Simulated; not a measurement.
# V_O in ZnO (P6_3mc): charge-transition levels and formation energies

Aim: at which Fermi levels does V_O in ZnO (P6_3mc) change its charge? The model is a cell of 72 host atoms with 1 O taken out.

Main program and level: unnamed code; place-levels on r2SCAN runs: charge-transition levels and formation energies with image-charge correction and potential alignment at the atomic sites; PAW set soft_1.

### 1. Starting point

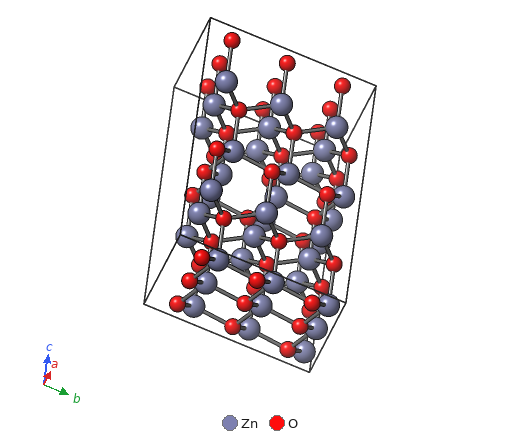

The starting structure, seen from a free direction (zinc blue, oxygen red). Some periodic images of atoms are drawn too.

The cell holds 71 atoms: 36 Zn and 35 O. Cell: a = 9.996 Å, b = 9.996 Å, c = 10.737 Å, α = 90.0°, β = 90.0°, γ = 120.0°. It derives from ZnO (space group P6_3mc). Nearest the centre at fractional (0.556, 0.444, 0.440): Zn30 at 2.03 Å, Zn61 at 2.03 Å, Zn37 at 2.03 Å, Zn33 at 2.04 Å, O59 at 3.30 Å, O28 at 3.30 Å, O35 at 3.30 Å, O63 at 3.30 Å.

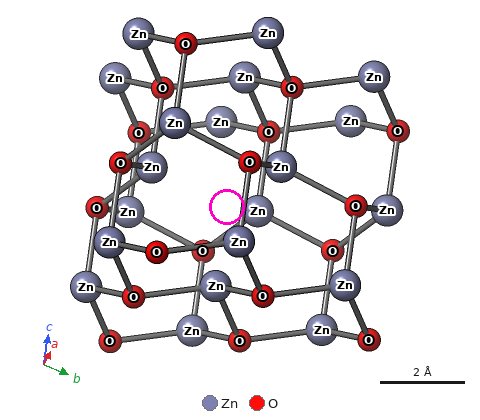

The atoms within 5 Å of the centre. A ring marks the centre wherever it is empty.

Known beforehand: the electronic dielectric constant, (5.30, 5.30, 5.34), and the static one, (10.07, 10.07, 10.93), from a response run on this crystal (DFPT, PBEsol) at that run's own cell.

The relaxed host is scaled by +3.0 % along all axes; the dielectric constants are those of the unstrained host.

The cell's shortest repeat is 10.0 Å.

### 2. What was run first

Levels follow from differences of total energies between charge states, each relaxed by itself.

Random displacements of about 0.05 Å break the site symmetry at the start, so that the relaxation can reach a distorted minimum if there is one. Forces are taken at one point at (¼, ¼, ¼). The cell holds 1 electron more than the neutral one, with a uniform background that keeps it neutral on the whole. The electron count is odd, so at least one spin is unpaired; this run locks the moment at 1 μB.

The sampling was tested on the host first: at the k-points planned (1x1x1 shifted 0.25 0.25 0.25) its energy lies -0.007 eV an atom from the dense-mesh value, under the bound of 0.02 eV set for this test; that bounds the host's error, not the defect's.

One of the inputs; charge, spin and start change from state to state.

qm1_M1.relax/input.yaml

```yaml
crystal:
  lattice:
    - [9.99582708, 0.0, 0.0]
    - [-4.99791354, 8.65664018, 0.0]
    - [0.0, 0.0, 10.73714951]
  atoms:
    - { symbol: Zn, position: [0.22222222, 0.11111111, 0.25020876] }
    - { symbol: Zn, position: [0.11111111, 0.22222222, 0.00020876] }
    - { symbol: O, position: [0.22222222, 0.11111111, 0.43994624] }
[... 2 atom lines left out ...]
    - { symbol: Zn, position: [0.11111111, 0.22222222, 0.50020876] }
[... 4 atom lines left out ...]
    - { symbol: O, position: [0.22222222, 0.44444444, 0.43994624] }
[... 15 atom lines left out ...]
    - { symbol: O, position: [0.55555556, 0.11111111, 0.43994624] }
    - { symbol: O, position: [0.44444444, 0.22222222, 0.18994624] }
[... 1 atom line left out ...]
    - { symbol: Zn, position: [0.44444444, 0.22222222, 0.50020876] }
[... 1 atom line left out ...]
    - { symbol: O, position: [0.44444444, 0.22222222, 0.68994624] }
    - { symbol: Zn, position: [0.55555556, 0.44444444, 0.25020876] }
[... 1 atom line left out ...]
    - { symbol: O, position: [0.44444444, 0.55555556, 0.18994624] }
    - { symbol: Zn, position: [0.55555556, 0.44444444, 0.75020876] }
    - { symbol: Zn, position: [0.44444444, 0.55555556, 0.50020876] }
[... 1 atom line left out ...]
    - { symbol: O, position: [0.44444444, 0.55555556, 0.68994624] }
[... 2 atom lines left out ...]
    - { symbol: O, position: [0.55555556, 0.77777778, 0.43994624] }
[... 10 atom lines left out ...]
    - { symbol: Zn, position: [0.77777778, 0.22222222, 0.50020876] }
[... 4 atom lines left out ...]
    - { symbol: O, position: [0.88888889, 0.44444444, 0.43994624] }
    - { symbol: O, position: [0.77777778, 0.55555556, 0.18994624] }
[... 1 atom line left out ...]
    - { symbol: Zn, position: [0.77777778, 0.55555556, 0.50020876] }
[... 1 atom line left out ...]
    - { symbol: O, position: [0.77777778, 0.55555556, 0.68994624] }
[... 2 atom lines left out ...]
    - { symbol: O, position: [0.88888889, 0.77777778, 0.43994624] }
[... 2 atom lines left out ...]
    - { symbol: Zn, position: [0.77777778, 0.88888889, 0.50020876] }
[... 1 atom line left out ...]
    - { symbol: O, position: [0.77777778, 0.88888889, 0.68994624] }
  host:
    repeats: [3, 3, 2]
    atoms:
      - { symbol: Zn, position: [0.66666667, 0.33333333, 0.50041752] }
      - { symbol: Zn, position: [0.33333333, 0.66666667, 0.00041752] }
      - { symbol: O, position: [0.66666667, 0.33333333, 0.87989248] }
      - { symbol: O, position: [0.33333333, 0.66666667, 0.37989248] }
total_charge: -1
basis:
  ecutwfc: 500
  xc_grid: 2
hamiltonian:
  xc: r2scan
  pseudopotentials: { kind: paw, paw: { folder: soft_1 } }
kpoints:
  mp_grid: { grid: [1, 1, 1], shift: [0.25, 0.25, 0.25] }
magnetization:
  spin_polarized: true
  initial_magnetization: 1
  spin_locking: { lock_magnetization: hard }
scf:
  occupations: { method: fixed }
  max_iter: 80
output:
  forces: true
  charged_corrections:
    epsilon: [5.3, 5.3, 5.34]
    static_epsilon: [10.07, 10.07, 10.93]
    defect_position: [0.555556, 0.444444, 0.439946]
relax:
  f_tol: 0.02
  max_steps: 80
  random_displacement: { amplitude: 0.05, seed: 8313 }
checkpoint:
  write: "../qm1_M1.relax.run"
  compress: false
  write_wavefunctions: true
  write_every: 100000
```

Command:

```bash
dft run input.yaml --threads 4 --pin off --max-ram 15073MiB --backend cpu --events-out ev --progress --plain --runs-dir out
```

Defect states can disperse in a cell of this size, so the energy is taken again at a 2×2×2 shifted mesh, on the relaxed structure.

The run of this state that the levels use, under r2SCAN:

qm1_M1.point/input.yaml

```yaml
crystal:
  checkpoint: "../qm1_M1.relax.run"
  host: checkpoint
total_charge: -1
basis:
  ecutwfc: 500
  xc_grid: 2
hamiltonian:
  xc: r2scan
  pseudopotentials: { kind: paw, paw: { folder: soft_1 } }
kpoints:
  mp_grid: { grid: [2, 2, 2], shift: [0.5, 0.5, 0.5] }
magnetization:
  spin_polarized: true
  initial_magnetization: 1
  spin_locking: { lock_magnetization: hard }
scf:
  occupations: { method: fermi_dirac, width: 0.01 }
  max_iter: 80
output:
  forces: true
  eigenvalues: true
  charged_corrections:
    epsilon: [5.3, 5.3, 5.34]
    static_epsilon: [10.07, 10.07, 10.93]
    defect_position: [0.555556, 0.444444, 0.439946]
  eigenstates: { localisation: true }
  populations: true
  efg: {}
  band_densities: [{ bands: [v1, v1] }, { bands: [c1, c1] }]
  write_density: true
  write_potential: true
  volumetric_format: npy
checkpoint:
  read: "../qm1_M1.relax.run"
  write: "../qm1_M1.point.run"
  compress: false
  write_wavefunctions: false
  write_every: 100000
```

Relaxations under r2SCAN at one point at (¼, ¼, ¼); times on 4 threads of Arm Neoverse V2, shared host:

| charge | moment (μB) | occupations | outcome | steps | largest displacement against the far atoms (Å) | time |
| --- | --- | --- | --- | --- | --- | --- |
| −1 | 1 | fixed | converged | 7 | 0.12 | 9.1 min |
| 0 | 0 | fixed | converged | 4 | 0.08 | 2.6 min |
| +1 | 1 | fixed | converged | 7 | 0.41 | 9 min |
| +2 | 0 | fixed | converged | 6 | 0.62 | 3.9 min |

Single points under r2SCAN at a 2×2×2 shifted mesh; times on 4 threads of Arm Neoverse V2, shared host:

| charge | moment (μB) | occupations | outcome | time |
| --- | --- | --- | --- | --- |
| −1 | 1 | fermi-dirac | converged | 9.1 min |
| 0 | 0 | fermi-dirac | converged | 3.5 min |
| +1 | 1 | fermi-dirac | converged | 8 min |
| +2 | 0 | fermi-dirac | converged | 3 min |

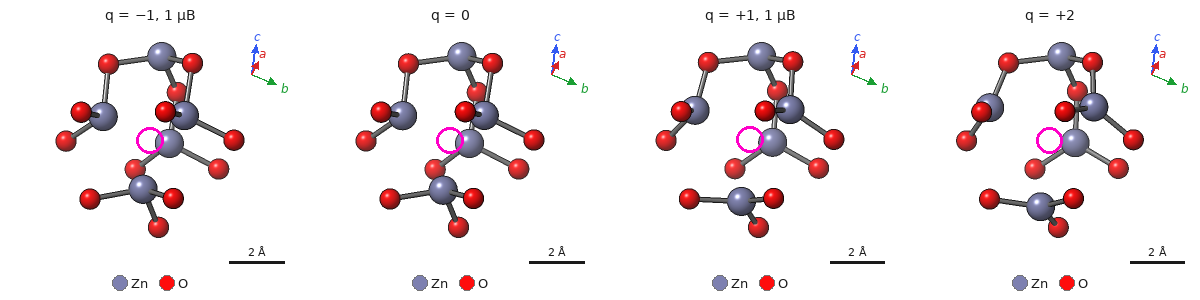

The structures near the centre after relaxation with r2SCAN, by charge. A ring marks the centre wherever it is empty.

Distances (Å) from the ideal centre to the nearest atoms after relaxation with r2SCAN:

| charge | moment (μB) | 1. | 2. | 3. | 4. | 5. | 6. |
| --- | --- | --- | --- | --- | --- | --- | --- |
| −1 | 1 | Zn 1.92 | Zn 1.93 | Zn 1.94 | Zn 1.95 | O 3.27 | O 3.27 |
| 0 | 0 | Zn 1.95 | Zn 1.96 | Zn 1.97 | Zn 1.97 | O 3.28 | O 3.28 |
| +1 | 1 | Zn 2.29 | Zn 2.31 | Zn 2.31 | Zn 2.45 | Zn 3.32 | O 3.33 |
| +2 | 0 | Zn 2.54 | Zn 2.55 | Zn 2.56 | Zn 2.66 | O 3.33 | O 3.33 |

### 3. place-levels, r2SCAN

A charged cell interacts with its images and the background, and its potential has another zero than the host's. place-levels removes the first by a point-charge model, screened by the static dielectric constant since the ions have relaxed around the charge, and the second by comparing potentials at atoms far from the defect.

The host is a run of the defect-free crystal in the same cutoffs, grids and k-points, so that basis and sampling errors cancel in part in the differences. The host is run in a cell of 4 atoms on a matching mesh. Its band edges are searched through the zone by a band path, so the gap is smaller than, or equal to, that on the mesh. Chemical potentials are energies per atom of O (O2 molecule), run with the same functional and cutoff.

levels.point.yaml

```yaml
host:
  run: host.point.run
states: [qm1_M1.point.run, q0.point.run, qp1_M1.point.run, qp2.point.run]
geometry_from:
  qm1_M1.point.run: qm1_M1.relax.run
  q0.point.run: q0.relax.run
  qp1_M1.point.run: qp1_M1.relax.run
  qp2.point.run: qp2.relax.run
  host.point.run: host.relax.run
chemical_potentials:
  O:
    energy: -565.989614
    dataset: <sha256 of the dataset>
epsilon: [5.3, 5.3, 5.34]
static_epsilon: [10.07, 10.07, 10.93]
vertical:
  - { from: qm1_M1.point.run, to: qm1_M1.point_neutral.run }
  - { from: qp1_M1.point.run, to: qp1_M1.point_neutral.run }
  - { from: qp2.point.run, to: qp2.point_neutral.run }
```

Command:

```bash
dft place-levels levels.point.yaml -- --threads 4 --pin off --max-ram 15073MiB
```

Numbers of over 12 decimals in the logs are rounded to 6 here.

The program printed:

```text
[... repeated set-up lines and file paths are left out, and long positions are rounded to six places ...]
(+2/+1) 1.544 eV above the valence edge, in the conduction band; not on the lower envelope
(+1/0) 1.393 eV above the valence edge, in the conduction band; not on the lower envelope
(0/-1) 1.137 eV above the valence edge (+2.412 eV without the band-filling correction), in the conduction band; not on the lower envelope
(+2/-1) 1.358 eV above the valence edge (+1.783 eV without the band-filling correction), in the conduction band: charges between them are lowest nowhere
formation energy of charge +2: +1.615 eV with the Fermi level at the valence edge
formation energy of charge +1: +3.159 eV with the Fermi level at the valence edge
formation energy of charge 0: +4.552 eV with the Fermi level at the valence edge
formation energy of charge -1: +5.689 eV with the Fermi level at the valence edge
vertical -1 to 0: no energy, since no alignment is typed
  the change from vertical[0].from (qm1_M1.point.run) to vertical[0].to (qm1_M1.point_neutral.run): by its potential at epsilon [5.3, 5.3, 5.34] it stands at 0.054 0.937 0.399, with an rms radius of about 7.1 Å (3.9 3.8 4.5 Å across the planes of the cell's [...]
vertical +1 to 0: no energy, since no alignment is typed
  the change from vertical[1].from (qp1_M1.point.run) to vertical[1].to (qp1_M1.point_neutral.run): by its potential at epsilon [5.3, 5.3, 5.34] it stands at 0.543 0.456 0.464, with an rms radius of about 4.1 Å (2.3 2.3 2.6 Å across the planes of the cell's [...]
vertical +2 to 0: no energy, since no alignment is typed
  the change from vertical[2].from (qp2.point.run) to vertical[2].to (qp2.point_neutral.run): by its potential at epsilon [5.3, 5.3, 5.34] it stands at 0.528 0.473 0.491, with an rms radius of about 5.1 Å (2.8 2.8 3.2 Å across the planes of the cell's [...]
  edges by r2scan, gap 1.099 eV; the host is sampled to repeats of 19.99 Å
  the defect's cells are sampled to repeats of 19.99 Å, like sampling
  charge +2: -139658.3636 eV with its correction of +0.491 eV, at epsilon [10.07, 10.07, 10.93], aligned at sites: -0.1611 eV, mean over 33 atomic sites at or beyond 5.00 Å from the defect at [0.5556, 0.4444, 0.4399], with -0.007134 for the charge's moments [...]
  charge +1: -139651.1752 eV with its correction of +0.112 eV, at epsilon [10.07, 10.07, 10.93], aligned at sites: -0.0911 eV, mean over 33 atomic sites at or beyond 5.00 Å from the defect at [0.5556, 0.4444, 0.4399], with -0.003849 for the charge's moments [...]
  charge 0: +0.000 eV for its dipole among its images, +0.000 omitted
  charge -1: -139636.0811 eV with its correction of +0.181 eV, at epsilon [10.07, 10.07, 10.93], aligned at sites: +0.0224 eV, mean over 33 atomic sites at or beyond 5.00 Å from the defect at [0.5556, 0.4444, 0.4399], with -0.001544 for the charge's moments [...]
  of states[3] (qp2.point.run): it parts from the run at its places by a charge that spreads by about 2.8 Å along one vector (1.5 Å or more is wide), by its potential at epsilon [5.3, 5.3, 5.34], taken for that of held ions (one typed too small widens it), [...]
  of states[2] (qp1_M1.point.run): it parts from the run at its places by a charge that spreads by about 2.3 Å along one vector (1.5 Å or more is wide), by its potential at epsilon [5.3, 5.3, 5.34], taken for that of held ions (one typed too small widens it), [...]
  of states[0] (qm1_M1.point.run): it parts from the run at its places by a charge that spreads by about 3.9 Å along one vector (1.5 Å or more is wide), by its potential at epsilon [5.3, 5.3, 5.34], taken for that of held ions (one typed too small widens it), [...]
  of vertical[0].from (qm1_M1.point.run): its moments are held at its close (magnetization.spin_locking), by a field of 0.152 eV a Bohr magneton, and its energy and levels are of the state that this holds: a run that lets them go can end lower; [...]
  of vertical[1].from (qp1_M1.point.run): its displacements don't fall off away from the defect: farther atoms stand 0.013 Å off the host's places. [...]
  of vertical[1].to (qp1_M1.point_neutral.run): its displacements don't fall off away from the defect: farther atoms stand 0.013 Å off the host's places. [...]
  of vertical[2].from (qp2.point.run): its displacements don't fall off away from the defect: farther atoms stand 0.018 Å off the host's places. [...]
  of vertical[2].to (qp2.point_neutral.run): its displacements don't fall off away from the defect: farther atoms stand 0.018 Å off the host's places. [...]
```

The job ended after 0.44 s (4 threads of Arm Neoverse V2, shared host).

Levels between the charges placed, in eV above the valence top:

|  | gap (eV) | (+2/+1) | (+1/0) | (0/−1) |
| --- | --- | --- | --- | --- |
| r2SCAN | 1.10 | 1.54 | 1.39 | 1.14 |

Corrections by state:

| charge | moment (μB) | image terms and alignment (eV) | band filling (eV) | ε used | over the lowest of its charge, as the program ranks them, band filling apart (eV) |
| --- | --- | --- | --- | --- | --- |
| +2 | 0.0 | 0.491 | - | principal values (10.07, 10.07, 10.93) | 0.000 |
| +1 | 1.0 | 0.112 | - | principal values (10.07, 10.07, 10.93) | 0.000 |
| 0 | 0.0 | 0.000 | - | - | 0.000 |
| −1 | 1.0 | 0.181 | -1.275 | principal values (10.07, 10.07, 10.93) | 0.000 |

The charged structures listed were also run neutral, and place-levels reads from each pair, by the potential or the spins, how wide the charge is by which they differ; that can be the carrier of either run.

| charge | rms radius (Å) | spread where it is widest against the cell (Å) | wide from (Å) | reading |
| --- | --- | --- | --- | --- |
| +2 | 5.1 | 2.84 | 1.50 | wide |
| +1 | 4.1 | 2.29 | 1.50 | wide |
| −1 | 7.1 | 3.86 | 1.50 | wide |

The neutral runs of these pairs need not share the spin of the lowest neutral state, and very wide values only mean spread over the cell.

From the program's caveats on the states, each cut to its opening words:

- charge +2: it parts from the run at its places by a charge that spreads by about 2.8 Å along one vector (1.5 Å or more is wide), by its potential at epsilon [5.3, 5.3, [...]
- charge +2: its displacements don't fall off away from the defect: farther atoms stand 0.018 Å off the host's places
- charge +1 (1 μB): it parts from the run at its places by a charge that spreads by about 2.3 Å along one vector (1.5 Å or more is wide), by its potential at epsilon [5.3, 5.3, [...]
- charge +1 (1 μB): its displacements don't fall off away from the defect: farther atoms stand 0.013 Å off the host's places
- charge +1 (1 μB), −1 (1 μB): flagged: stability check not made
- charge −1 (1 μB): it parts from the run at its places by a charge that spreads by about 3.9 Å along one vector (1.5 Å or more is wide), by its potential at epsilon [5.3, 5.3, [...]
- charge −1 (1 μB): a band-filling correction moves a carrier to the host's band edge, which changes its energy by -1.275 eV
- charge −1 (1 μB): its alignment with the host at atomic sites is doubtful: the mean over the far sites moves by -0.0506 eV from their farther parts to their nearer, more than [...]
- charge −1 (1 μB): its moments are held at its close (magnetization.spin_locking), by a field of 0.152 eV a Bohr magneton, and its energy and levels are of the state that this [...]

Chemical potentials of the elements' reference phases, run alike. Formation energy by charge state (elemental references; gap 1.10 eV):

| charge | at valence top (eV) | at conduction bottom (eV) | correction included (eV) |
| --- | --- | --- | --- |
| +2 | 1.61 | 3.81 | 0.49 |
| +1 | 3.16 | 4.26 | 0.11 |
| 0 | 4.55 | 4.55 | 0.00 |
| −1 | 5.69 | 4.59 | -1.09 |

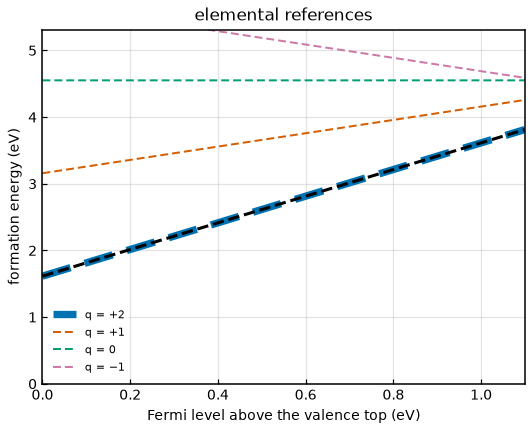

Formation energy against Fermi level; the thick line follows the lowest charge state.

### 4. Effect of the sampling

The relaxations' own energies give the levels at their sampling, for comparison.

levels.relax_mesh.yaml

```yaml
host:
  run: host.relax.run
states: [qm1_M1.relax.run, q0.relax.run, qp1_M1.relax.run, qp2.relax.run]
chemical_potentials:
  O:
    energy: -565.989614
    dataset: <sha256 of the dataset>
```

Command:

```bash
dft place-levels levels.relax_mesh.yaml -- --threads 4 --pin off --max-ram 15073MiB
```

The program printed:

```text
(+2/+1) 1.615 eV above the valence edge (+1.677 eV without the band-filling correction), in the conduction band; not on the lower envelope
[...]
formation energy of charge +2: +1.623 eV with the Fermi level at the valence edge
formation energy of charge +1: +3.238 eV with the Fermi level at the valence edge
formation energy of charge 0: +4.734 eV with the Fermi level at the valence edge
formation energy of charge -1: +5.869 eV with the Fermi level at the valence edge
  edges by r2scan, gap 1.105 eV; the host is sampled to repeats of 14.67 Å
[... the lines on each state left out ...]
```

Wall time 0.13 s (4 threads).

Levels between neighbouring charges, in eV above the valence top:

|  | gap (eV) | (+2/+1) | (+1/0) | (0/−1) |
| --- | --- | --- | --- | --- |
| one point at (¼, ¼, ¼) | 1.10 | 1.61 | 1.50 | 1.13 |
| a 2×2×2 shifted mesh | 1.10 | 1.54 | 1.39 | 1.14 |

Going from one point at (¼, ¼, ¼) to a 2×2×2 shifted mesh moves formation energies against the elements by up to 0.18 eV; band-filling terms, which differ between samplings, are in these energies.

### 5. Summary of results

```json
{
  "gap of the host": "1.10 eV (r2SCAN)",
  "level (plus 2/plus 1)": "1.54 eV above the valence top, past the conduction bottom, not a change between lowest states",
  "level (plus 1/0)": "1.39 eV above the valence top, past the conduction bottom, not a change between lowest states",
  "level (0/minus 1)": "1.14 eV above the valence top, past the conduction bottom, not a change between lowest states (2.41 eV above the valence top without the band-filling term)",
  "lowest of the charges placed, just above the valence top (0.02 eV)": "+2",
  "lowest of the charges placed, just below the conduction bottom (0.02 eV)": "+2",
  "lowest formation energy at mid-gap of the charges run, elemental references": "2.71 eV"
}
```

Of the charges placed (−1, 0, +1 and +2), +2 is the lowest from 0.02 eV above the valence top to 0.02 eV below the conduction bottom, a gap of 1.10 eV. Charges above +2 were not placed, so these runs say nothing of levels that involve them. States placed: +2 at 0 μB; +1 at 1 μB; 0 at 0 μB; −1 at 1 μB. Other spin states or structures, where not listed, weren't placed. The program finds carriers beyond a band edge of the host and adds a band-filling term at charge −1 (-1.27 eV); steps to such a charge show no bound level, and a defect level inside a band would be read the same way. Going from one point at (¼, ¼, ¼) to a 2×2×2 shifted mesh moves formation energies against the elements by up to 0.18 eV; band-filling terms, which differ between samplings, are in these energies. The program doubts the alignment of potentials for at least one state, a sign that the cell is small. Limits: r2SCAN makes the gap too small and tends to spread out bound carriers; where a gas molecule sets a chemical potential or the host's formation energy, its binding is uncorrected; force components of up to 0.13 eV/Å remain in a run at the final settings.

[Logs are printed without paths, hosts, clocks, repeated set-up lines and the standing remarks that a program may print on its own settings, such as how far it seeks lower states.]

[Hosts, paths, dates, database ids (printed as entryN), source tags and the programs' standing remarks are cut or masked in the printed files.]

[Where a table of states has a column of steps, it counts the stored structures, which are thinned; the runs took as many ionic steps or more.]

[A defect's name tells the site on which it was built; relaxed atoms can leave that site.]

[For some hosts the program warned that the k-mesh of the response run may be too coarse for force constants and the static dielectric constant; such warnings are not shown here.]
